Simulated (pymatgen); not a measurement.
# Powder pattern of PbI₂

PbI₂ is trigonal, space group P3̄m1 (No. 164). What is shown is a simulation from the crystal structure: Mo Kα₁ radiation (0.7093 Å), from 0° to 35°, kinematic theory, the atoms at rest. Lines under 1 % of the strongest are left out.

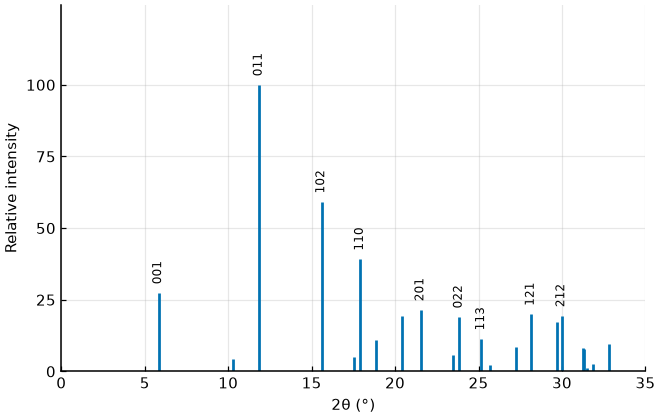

**Which spacing of lattice planes gives the strongest line?** d = λ / (2 sin θ) = 0.7093 / (2 × sin 5.930°) = 3.433 Å; the planes are (011).

**Where would the line at 17.92° stand with Cu Kα radiation (1.54184 Å)?** The spacing stays at 2.277 Å, so sin θ = 1.54184 / (2 × 2.277) = 0.3384 and 2θ = 39.6°.

**(110) stands at 17.92° and (001) at 5.83°. What are a and c of this trigonal cell?** (110) gives a = d√(4(h² + hk + k²)/3) = 2.277 × 2.000 = 4.56 Å; (001) gives c = d = 6.977 Å.

Run time: 6.1 s on 1 thread of Arm Neoverse N1, shared host (pymatgen, X-ray powder pattern, PbI2).
